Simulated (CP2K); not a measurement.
# C2H7N (SMILES CNC) at HF/cc-pVDZ

What is the vertical singlet–triplet gap of C2H7N at HF/cc-pVDZ? 

Program for the calculation: CP2K 2026.2.

1 further run of the same task is left out (set aside as unsound or not needed).

**What was measured.**

From NIST CCCBDB, for the gas: dipole moment 1.03 D.

The runs below are set against these values where they give the same quantity.

## Step 1: Starting point

C2H7N has 10 atoms, charge 0, and is taken as a singlet. SMILES: `CNC`. The shape is that of a PBE0-D4/def2-TZVP optimisation.

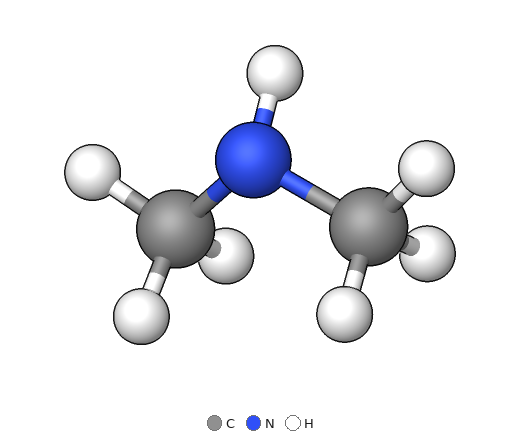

Viewed from a chosen angle; carbon grey, nitrogen blue, hydrogen white.

## Step 2: A single-point energy at HF/cc-pVDZ

molecule.xyz

```xyz
10

C     -0.856700     0.407300    -0.748800
N     -0.459900    -0.174400     0.512500
C      0.945800    -0.503900     0.558500
H     -1.910600     0.690500    -0.714000
H     -0.740700    -0.334800    -1.544500
H     -0.268400     1.295100    -1.038900
H     -0.689100     0.456900     1.268600
H      1.158300    -1.294800    -0.167100
H      1.207400    -0.885700     1.547500
H      1.613700     0.343700     0.326200
```

job.inp

```
&GLOBAL
   PROJECT_NAME job
   RUN_TYPE ENERGY
   PRINT_LEVEL MEDIUM
&END GLOBAL

&FORCE_EVAL
   METHOD QUICKSTEP
   &DFT
      BASIS_SET_FILE_NAME ./cc_pvdz.basis
      POTENTIAL_FILE_NAME POTENTIAL
      &QS
         METHOD GAPW
         EPS_DEFAULT 1.0E-10
      &END QS
      &MGRID
         CUTOFF 280
         REL_CUTOFF 50
         NGRIDS 4
      &END MGRID
      &POISSON
         PERIODIC NONE
         POISSON_SOLVER MULTIPOLE
      &END POISSON
      &SCF
         SCF_GUESS ATOMIC
         EPS_SCF 1.0E-07
         MAX_SCF 150
         ADDED_MOS 3
         &DIAGONALIZATION
            ALGORITHM STANDARD
         &END DIAGONALIZATION
         &MIXING
            METHOD DIRECT_P_MIXING
            ALPHA 0.4
         &END MIXING
      &END SCF
      &XC
         &XC_FUNCTIONAL NONE
         &END XC_FUNCTIONAL
         &HF
            FRACTION 1
            &SCREENING
               EPS_SCHWARZ 1.0E-10
            &END SCREENING
            &MEMORY
               MAX_MEMORY 1050
            &END MEMORY
         &END HF
      &END XC
      &PRINT
         &MOMENTS
            PERIODIC F
            REFERENCE COM
            MAX_MOMENT 1
         &END MOMENTS
         &MO ON
            ENERGIES T
            OCCUPATION_NUMBERS T
            NDIGITS 6
            &EACH
               QS_SCF 0
            &END EACH
            ADD_LAST NUMERIC
         &END MO
         &LOWDIN ON
         &END LOWDIN
         &HIRSHFELD OFF
         &END HIRSHFELD
         &MO_MOLDEN ON
            NDIGITS 8
         &END MO_MOLDEN
      &END PRINT
   &END DFT
   &SUBSYS
      &CELL
         ABC 10.5 9.6 10.1
         PERIODIC NONE
      &END CELL
      &TOPOLOGY
         COORD_FILE_NAME molecule.xyz
         COORD_FILE_FORMAT XYZ
         &CENTER_COORDINATES
         &END CENTER_COORDINATES
      &END TOPOLOGY
      &KIND C
         BASIS_SET cc-pVDZ
         POTENTIAL ALL
         LEBEDEV_GRID 194
         RADIAL_GRID 100
      &END KIND
      &KIND N
         BASIS_SET cc-pVDZ
         POTENTIAL ALL
         LEBEDEV_GRID 194
         RADIAL_GRID 100
      &END KIND
      &KIND H
         BASIS_SET cc-pVDZ
         POTENTIAL ALL
         LEBEDEV_GRID 194
         RADIAL_GRID 100
      &END KIND
   &END SUBSYS
&END FORCE_EVAL
```

Launch:

```sh
$ OMP_NUM_THREADS=1 cp2k.psmp -i job.inp > job.out 2>&1
```

Output:

```text
CP2K| version string:                                       CP2K version 2026.2
[...]
 GLOBAL| Method name                                                        CP2K
[...]
 GLOBAL| Run type                                                         ENERGY
[...]
 DFT| Spin restricted Kohn-Sham (RKS) calculation                            RKS
 DFT| Multiplicity                                                             1
[...]
 DFT| Charge                                                                   0
[...]
 QS| Method:                                                                GAPW
[...]
 QS| Density cutoff [a.u.]:                                                140.0
[...]
 QS| Relative density cutoff [a.u.]:                                        25.0
[...]
                             - Atoms:                                         10
[...]
                             - Spherical basis functions:                     77
[...]
 Number of electrons:                                                         26
[...]
     1 P_Mix/Diag. 0.40E+00    3.1     0.77799237      -135.3472798967 -1.35E+02
[...]
    17 DIIS/Diag.  0.59E-07    0.3     0.00000005      -134.2511530509  2.84E-14
  *** SCF run converged in    17 steps ***
[...]
  Overlap energy of the core charge distribution:               0.00000472389816
  Self energy of the core charge distribution:               -115.89838769337275
  Core Hamiltonian energy:                                    -18.49623131896826
  Hartree energy:                                              44.15128882336980
  Exchange-correlation energy:                                  0.00000000000000
  Hartree-Fock Exchange energy:                               -19.51239412455893
[...]
                     Mulliken Population Analysis
 #  Atom  Element  Kind  Atomic population                           Net charge
       1     C        1          5.921779                              0.078221
       2     N        2          7.375641                             -0.375641
       3     C        1          5.921751                              0.078249
       4     H        3          0.970168                              0.029832
       5     H        3          0.969732                              0.030268
       6     H        3          0.997359                              0.002641
       7     H        3          0.906062                              0.093938
       8     H        3          0.969734                              0.030266
       9     H        3          0.970276                              0.029724
      10     H        3          0.997497                              0.002503
 # Total charge                             26.000000                  0.000000
[...]
  Dipole moment [Debye]
    X=  0.4041597E+00 Y=  0.8994605E+00 Z=  0.6712706E-01  Total=      0.9883725
 ENERGY| Total FORCE_EVAL ( QS ) energy [hartree]           -134.251153050890679
[...]
```

It took 9.6 s on 1 thread of Arm Neoverse V1, shared host; peak memory 0.53 GiB.

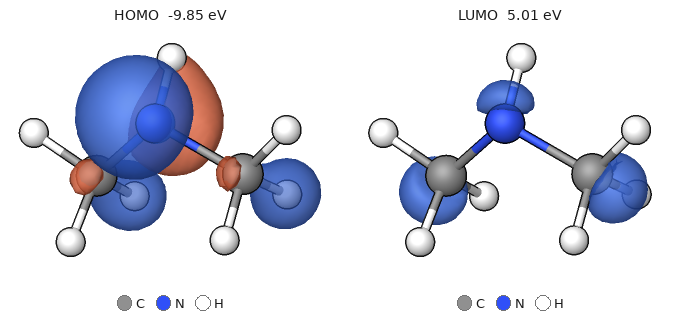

Frontier orbitals of this run, surfaces at ±0.2 Å^-3/2.

## Step 3: The triplet at the same level

run.inp

```
&GLOBAL
   PROJECT_NAME run
   RUN_TYPE ENERGY
   PRINT_LEVEL MEDIUM
&END GLOBAL

&FORCE_EVAL
   METHOD QS
   &DFT
      BASIS_SET_FILE_NAME ./cc_pvdz.basis
      POTENTIAL_FILE_NAME POTENTIAL
      CHARGE 0
      MULTIPLICITY 3
      UNRESTRICTED_KOHN_SHAM T
      &QS
         METHOD GAPW
         EPS_DEFAULT 1.0E-10
      &END QS
      &MGRID
         CUTOFF 280
         REL_CUTOFF 50
         NGRIDS 4
      &END MGRID
      &POISSON
         PERIODIC NONE
         POISSON_SOLVER MULTIPOLE
      &END POISSON
      &SCF
         SCF_GUESS ATOMIC
         EPS_SCF 1.0E-06
         MAX_SCF 30
         &OT ON
            MINIMIZER DIIS
            PRECONDITIONER FULL_ALL
         &END OT
         &OUTER_SCF
            EPS_SCF 1.0E-06
            MAX_SCF 8
         &END OUTER_SCF
      &END SCF
      &XC
         &XC_FUNCTIONAL NONE
         &END XC_FUNCTIONAL
         &HF
            FRACTION 1
            &SCREENING
               EPS_SCHWARZ 1.0E-10
               SCREEN_ON_INITIAL_P F
            &END SCREENING
            &INTERACTION_POTENTIAL
               POTENTIAL_TYPE COULOMB
            &END INTERACTION_POTENTIAL
            &MEMORY
               MAX_MEMORY 1050
            &END MEMORY
         &END HF
      &END XC
      &PRINT
         &MOMENTS
            PERIODIC F
            REFERENCE COM
            MAX_MOMENT 1
         &END MOMENTS
         &MO_CUBES
            NLUMO 3
            NHOMO -1
            WRITE_CUBE F
         &END MO_CUBES
         &LOWDIN ON
         &END LOWDIN
         &HIRSHFELD OFF
         &END HIRSHFELD
      &END PRINT
   &END DFT
   &SUBSYS
      &CELL
         ABC [angstrom] 10.5 9.6 10.1
         PERIODIC NONE
      &END CELL
      &COORD
         C     -0.856700     0.407300    -0.748800
         N     -0.459900    -0.174400     0.512500
         C      0.945800    -0.503900     0.558500
         H     -1.910600     0.690500    -0.714000
         H     -0.740700    -0.334800    -1.544500
         H     -0.268400     1.295100    -1.038900
         H     -0.689100     0.456900     1.268600
         H      1.158300    -1.294800    -0.167100
         H      1.207400    -0.885700     1.547500
         H      1.613700     0.343700     0.326200
      &END COORD
      &TOPOLOGY
         &CENTER_COORDINATES
         &END CENTER_COORDINATES
      &END TOPOLOGY
      &KIND C
         BASIS_SET cc-pVDZ
         POTENTIAL ALL
         LEBEDEV_GRID 194
         RADIAL_GRID 100
      &END KIND
      &KIND N
         BASIS_SET cc-pVDZ
         POTENTIAL ALL
         LEBEDEV_GRID 194
         RADIAL_GRID 100
      &END KIND
      &KIND H
         BASIS_SET cc-pVDZ
         POTENTIAL ALL
         LEBEDEV_GRID 194
         RADIAL_GRID 100
      &END KIND
   &END SUBSYS
&END FORCE_EVAL
```

Launch:

```sh
$ OMP_NUM_THREADS=1 cp2k.psmp -i run.inp -o run.out
```

Output, shortened:

```text
CP2K| version string:                                       CP2K version 2026.2
[...]
 GLOBAL| Method name                                                        CP2K
[...]
 GLOBAL| Run type                                                         ENERGY
[...]
 DFT| Spin unrestricted (spin-polarized) Kohn-Sham calculation               UKS
 DFT| Multiplicity                                                             3
[...]
 DFT| Charge                                                                   0
[...]
 QS| Method:                                                                GAPW
[...]
 QS| Density cutoff [a.u.]:                                                140.0
[...]
 QS| Relative density cutoff [a.u.]:                                        25.0
[...]
                             - Atoms:                                         10
[...]
                             - Spherical basis functions:                     77
[...]
 Number of electrons:                                                         14
[...]
     1 OT DIIS     0.15E+00    3.3     0.35336455      -111.7255210355 -1.12E+02
[...]
     3 OT DIIS     0.15E+00    0.6     0.00000056      -134.0278971224 -2.49E-09
  *** SCF run converged in     3 steps ***
[...]
  Overlap energy of the core charge distribution:               0.00000472389816
  Self energy of the core charge distribution:               -115.89838769337275
  Core Hamiltonian energy:                                    -18.49716337716144
  Hartree energy:                                              44.27343815922686
  Exchange-correlation energy:                                  0.00000000000000
  Hartree-Fock Exchange energy:                               -19.43750595755673
[...]
                     Mulliken Population Analysis
 #  Atom  Element  Kind  Atomic population (alpha,beta) Net charge  Spin moment
       1     C        1         2.913480     3.015740     0.070780    -0.102260
       2     N        2         3.874045     2.927334     0.198620     0.946711
       3     C        1         2.913368     3.015554     0.071077    -0.102186
       4     H        3         0.509472     0.453711     0.036817     0.055761
[...]
  Dipole moment [Debye]
    X=  0.1784152E+01 Y= -0.1872162E+01 Z= -0.3774976E+01  Total=      4.5758754
[...]
 HOMO - LUMO gap [eV] :   15.970217
 ENERGY| Total FORCE_EVAL ( QS ) energy [hartree]           -134.027897122435803
[...]
```

Wall time 43 s (1 thread of Arm Neoverse V1, shared host); peak memory 0.55 GiB.

## Step 4: What came out

At HF/cc-pVDZ:

```
                                        quantity          value
                           singlet: total energy  -134.25115 Eh
                          singlet: dipole moment         0.99 D
                            singlet: HOMO energy       -9.85 eV
                            singlet: LUMO energy        5.01 eV
                          singlet: HOMO–LUMO gap       14.86 eV
                           triplet: total energy  -134.02790 Eh
                          triplet: dipole moment         4.58 D
     triplet: HOMO energy (highest over α and β)       -2.05 eV
      triplet: LUMO energy (lowest over α and β)        1.16 eV
                                   triplet: ⟨S²⟩          2.012
vertical energy of the triplet above the singlet       6.075 eV
```

**Reading.** At this shape the triplet lies 6.08 eV (586 kJ/mol) above the singlet. At HF/cc-pVDZ: Experiment gives 1.03 D for the dipole moment (NIST CCCBDB), so the computed value is 0.04 D (4 %) too low.
